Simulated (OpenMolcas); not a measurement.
# V²⁺ among point charges: CASSCF levels and susceptibility

How does a field of 6 point charges split the states of V²⁺, and what χT follows?

The numbers are computed with OpenMolcas 26.06 (state-averaged CASSCF, spin-orbit coupling by RASSI with atomic mean-field integrals), except any that are marked as measured or tabulated.

1 further run of the same task is left out (it didn't finish).

### Step 1. What is computed

| Quantity | Value |
| --- | --- |
| Species | V²⁺ (vanadium, Z = 23, 21 electrons) |
| Basis | ANO-RCC-VTZP [6s5p3d2f1g], 59 functions |
| Scalar Hamiltonian | DKH2, point nucleus |
| Inactive shells | 1s 2s 2p 3s 3p |
| Active space | 3 electrons in 5 orbitals (3d) |
| Some configurations of this space | 3d³ |
| Orbitals | optimised for each spin and parity, averaged over all roots |

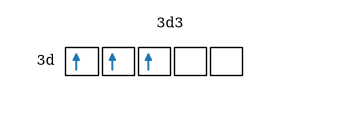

Outer shells as boxes.

The ion sits among 6 point charges of -1.5 e arranged as an octahedron (Oh), 2.04 Å from the ion. The active orbitals were held to one l.

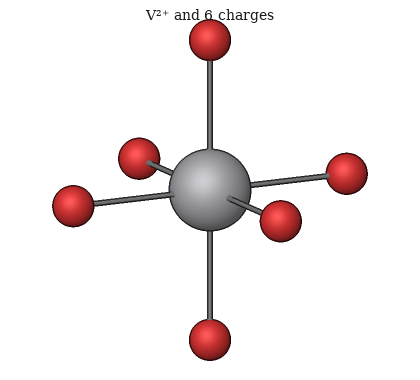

The ion and the point charges (red).

Each step is its own input file, run in one work folder so that later steps find the files of earlier ones. Labels, J, g values, rates, χT and fits are worked out afterwards by a script from the matrices that RASSI stores. The input lists half of the charges; inversion (Group=XYZ) makes the rest.

### Step 2. GATEWAY and SEWARD: basis and integrals

Contents of a.inp:

```
&GATEWAY
Coord
1

V 0.0 0.0 0.0
Basis=ANO-RCC-VTZP
Group=XYZ
NoMove
AngMom=0.0 0.0 0.0
AMFI
XField
3 Angstrom 0
2.040000 0.000000 0.000000 -1.500000
0.000000 2.040000 0.000000 -1.500000
0.000000 0.000000 2.040000 -1.500000
&SEWARD
```

The run is started by

```bash
$ OMP_NUM_THREADS=1 MOLCAS_MEM=1689 MOLCAS_PROJECT=a pymolcas a.inp > a.log
```

What it wrote:

```text
Basis set label: V.ANO-RCC...6S5P3D2F1G.

      Electronic valence basis set:
      ------------------
      Associated Effective Charge  23.000000 au
      Associated Actual Charge     23.000000 au
      Nuclear Model: Point charge

      Shell  nPrim  nBasis  Cartesian Spherical Contaminant
         s      21       6        X
         p      15       5        X
         d      10       3                 X
         f       6       2                 X
         g       4       1                 X
                  Relativistic Douglas-Kroll-Hess integrals:
                    - DKH order of Hamiltonian: 2
                    - DKH order of Properties : 0
                  Atomic mean-field integrals
```

### Step 3. Reference wave functions, quartets of even parity, 10 roots

Contents of a.inp:

```
&RASSCF
FileOrb=start.orb
Symmetry=1
Spin=4
nActEl=3 0 0
Inactive=3 6
Ras2=5 0
CIRoot=10 10 1
SDav=10
CIMx=300
Iter=120 100
PrWF=0.3
OrbListing=Nothing
MaxOrb=0
SupSym
1
15 4 5 6 7 8 12 13 14 15 16 17 18 19 20 21
0
LevShft=1.5
>>> COPY $Project.JobIph JOB001
```

start.orb holds the contracted functions of the basis, ordered by shell, or the orbitals of the step before.

What it wrote:

```text
Wave function specifications:
      -----------------------------

      Number of closed shell electrons          18
      Number of electrons in active shells       3
      Max number of holes in RAS1 space          0
      Max nr of electrons in RAS3 space          0
      Number of inactive orbitals                9
      Number of active orbitals                  5
      Number of secondary orbitals              45
      Spin quantum number                      1.5
      State symmetry                             1
Orbital specifications:
      -----------------------

      Symmetry species                           1   2
                                                ag  au
      Frozen orbitals                            0   0
      Inactive orbitals                          3   6
      Active orbitals                            5   0
      RAS1 orbitals                              0   0
      RAS2 orbitals                              5   0
      RAS3 orbitals                              0   0
      Secondary orbitals                        22  23
      Deleted orbitals                           0   0
      Number of basis functions                 30  29
      Number of CSFs                            10
      Number of root(s) required                10
      Iter CI   SX   CI       RASSCF       Energy    max ROT     max BLB   max BLB  Level Ln srch  Step   QN
          iter iter root      energy       change     param      element    value   shift minimum  type update
 Nr of preliminary CI iterations:   1
        1   1   10    0  -952.03573362    0.00E+00   9.27E-02    6  12 2 -1.23E-01*  0.91   0.00    SX    NO
        2   1    9    0  -952.07173756   -3.60E-02*  3.52E-02    3  11 1 -4.84E-02*  0.97   0.00    SX    NO
        3   1    9    0  -952.07688030   -5.14E-03* -2.26E-02    6  14 1  1.89E-02*  0.97   0.00    SX    NO
        4   1    8    0  -952.07840538   -1.53E-03*  1.28E-02    8  16 1  1.05E-02*  0.97   0.00    SX    NO
        5   1    8    0  -952.07890439   -4.99E-04* -1.63E-02    8  16 1  6.07E-03*  0.98   2.34    LS   YES
        6   1    8    0  -952.07914833   -2.44E-04*  1.13E-03    3  11 1  1.74E-03*  0.98   1.05    QN   YES
        7   1    7    0  -952.07915109   -2.76E-06* -2.35E-04    5  14 2  3.47E-04*  0.98   1.17    QN   YES
        8   1    5    0  -952.07915138   -2.94E-07* -1.77E-04    4  12 1 -7.79E-05   0.98   1.33    QN   YES
        9   1    6    0  -952.07915144   -6.01E-08*  1.20E-04    4  13 2 -6.40E-05   0.98   1.45    QN   YES
       10   1    5    0  -952.07915146   -2.03E-08*  4.01E-05    6  15 2 -4.51E-05   0.98   1.39    QN   YES
       11   1    5    0  -952.07915147   -4.00E-09  -4.73E-06    3  11 1 -1.05E-05   0.98   1.17    QN   YES
      Convergence after 11 iterations
       12   1    5    0  -952.07915147   -1.95E-10  -4.73E-06    3  11 1 -1.39E-06   0.98   1.17    QN   YES
      Natural orbitals and occupation numbers for root  1
      sym 1:   0.000000   1.000000   1.000000  -0.000000   1.000000
      Natural orbitals and occupation numbers for root  2
      sym 1:   1.000000   0.013875   0.986125   0.986125   0.013875
      Natural orbitals and occupation numbers for root  3
      sym 1:   0.984376   0.984376   1.000000   0.015624   0.015624
::    RASSCF root number  1 Total energy:   -952.12959058
::    RASSCF root number  2 Total energy:   -952.10421885
::    RASSCF root number  3 Total energy:   -952.10421885
::    RASSCF root number  4 Total energy:   -952.10421885
::    RASSCF root number  5 Total energy:   -952.08440824
::    RASSCF root number  6 Total energy:   -952.08440824
::    RASSCF root number  7 Total energy:   -952.08440824
::    RASSCF root number  8 Total energy:   -952.03201428
::    RASSCF root number  9 Total energy:   -952.03201428
::    RASSCF root number 10 Total energy:   -952.03201428
```

### Step 4. Reference wave functions, doublets of even parity, 40 roots

Contents of a.inp:

```
&RASSCF
FileOrb=start.orb
Symmetry=1
Spin=2
nActEl=3 0 0
Inactive=3 6
Ras2=5 0
CIRoot=40 40 1
SDav=40
CIMx=300
Iter=120 100
PrWF=0.3
OrbListing=Nothing
MaxOrb=0
SupSym
1
15 4 5 6 7 8 12 13 14 15 16 17 18 19 20 21
0
LevShft=1.5
>>> COPY $Project.JobIph JOB002
```

What it wrote:

```text
Wave function specifications:
      -----------------------------

      Number of closed shell electrons          18
      Number of electrons in active shells       3
      Max number of holes in RAS1 space          0
      Max nr of electrons in RAS3 space          0
      Number of inactive orbitals                9
      Number of active orbitals                  5
      Number of secondary orbitals              45
      Spin quantum number                      0.5
      State symmetry                             1
Orbital specifications:
      -----------------------

      Symmetry species                           1   2
                                                ag  au
      Frozen orbitals                            0   0
      Inactive orbitals                          3   6
      Active orbitals                            5   0
      RAS1 orbitals                              0   0
      RAS2 orbitals                              5   0
      RAS3 orbitals                              0   0
      Secondary orbitals                        22  23
      Deleted orbitals                           0   0
      Number of basis functions                 30  29
      Number of CSFs                            40
      Number of root(s) required                40
      Iter CI   SX   CI       RASSCF       Energy    max ROT     max BLB   max BLB  Level Ln srch  Step   QN
          iter iter root      energy       change     param      element    value   shift minimum  type update
 Nr of preliminary CI iterations:   1
        1   1    7    0  -951.98513026    0.00E+00  -1.22E-02    5  13 1 -9.55E-03*  0.97   0.00    SX    NO
        2   1    9    0  -951.98611378   -9.84E-04*  6.50E-03    4  10 2 -8.82E-03*  0.95   0.00    SX    NO
        3   1    8    0  -951.98644244   -3.29E-04* -4.62E-03    4  10 2 -3.82E-03*  0.95   0.00    SX    NO
        4   1    8    0  -951.98658294   -1.40E-04* -3.13E-03    4  10 2 -2.46E-03*  0.95   0.00    SX    NO
        5   1    8    0  -951.98664591   -6.30E-05*  4.60E-03    4  10 2 -1.52E-03*  0.94   2.50    LS   YES
        6   1    7    0  -951.98669368   -4.78E-05*  2.00E-03    5  13 1 -4.26E-04*  0.94   1.39    QN   YES
        7   1    6    0  -951.98669915   -5.47E-06*  2.71E-04    6  14 1  2.34E-04*  0.94   1.11    QN   YES
        8   1    6    0  -951.98669965   -4.96E-07* -2.46E-04    6  14 1  1.29E-04*  0.94   1.91    LS   YES
        9   1    6    0  -951.98669979   -1.45E-07*  1.31E-04    6  19 1  5.65E-05   0.94   1.00    QN   YES
       10   1    6    0  -951.98669987   -7.40E-08* -3.94E-05    3  11 1  3.11E-05   0.94   1.33    QN   YES
       11   1    5    0  -951.98669987   -7.44E-09   7.76E-06    3  11 1  1.23E-05   0.94   1.12    QN   YES
      Convergence after 11 iterations
       12   1    5    0  -951.98669987   -3.99E-10   7.76E-06    6  12 2 -2.83E-06   0.94   1.12    QN   YES
      Natural orbitals and occupation numbers for root  1
      sym 1:   0.033499   0.921482   0.971469   0.998164   0.075385
      Natural orbitals and occupation numbers for root  2
      sym 1:   0.075385   1.005928   0.929247   0.955941   0.033499
      Natural orbitals and occupation numbers for root  3
      sym 1:   0.105160   0.984738   0.900177   0.954460   0.055465
::    RASSCF root number  1 Total energy:   -952.05694039
::    RASSCF root number  2 Total energy:   -952.05694039
::    RASSCF root number  3 Total energy:   -952.05356542
::    RASSCF root number  4 Total energy:   -952.05356542
::    RASSCF root number  5 Total energy:   -952.05356542
::    RASSCF root number  6 Total energy:   -952.04225728
::    RASSCF root number  7 Total energy:   -952.03610500
::    RASSCF root number  8 Total energy:   -952.03610500
::    RASSCF root number  9 Total energy:   -952.03610500
::    RASSCF root number 10 Total energy:   -952.02622157
::    RASSCF root number 11 Total energy:   -952.02622157
::    RASSCF root number 12 Total energy:   -952.02622157
::    RASSCF root number 13 Total energy:   -952.02501043
::    RASSCF root number 14 Total energy:   -952.02501043
::    RASSCF root number 15 Total energy:   -952.02501043
::    RASSCF root number 16 Total energy:   -952.01856018
::    RASSCF root number 17 Total energy:   -952.01856018
::    RASSCF root number 18 Total energy:   -952.00444722
::    RASSCF root number 19 Total energy:   -952.00444722
::    RASSCF root number 20 Total energy:   -952.00444722
::    RASSCF root number 21 Total energy:   -951.99648288
::    RASSCF root number 22 Total energy:   -951.99648288
::    RASSCF root number 23 Total energy:   -951.99648288
::    RASSCF root number 24 Total energy:   -951.98896776
::    RASSCF root number 25 Total energy:   -951.98896776
::    RASSCF root number 26 Total energy:   -951.98896776
::    RASSCF root number 27 Total energy:   -951.96942645
::    RASSCF root number 28 Total energy:   -951.96942645
::    RASSCF root number 29 Total energy:   -951.95771256
::    RASSCF root number 30 Total energy:   -951.95454720
```

(Continued in part 2 of 2.)

The OpenMolcas run behind this took 45 s of wall time on one thread of Arm Neoverse V2. The host was shared with other jobs.
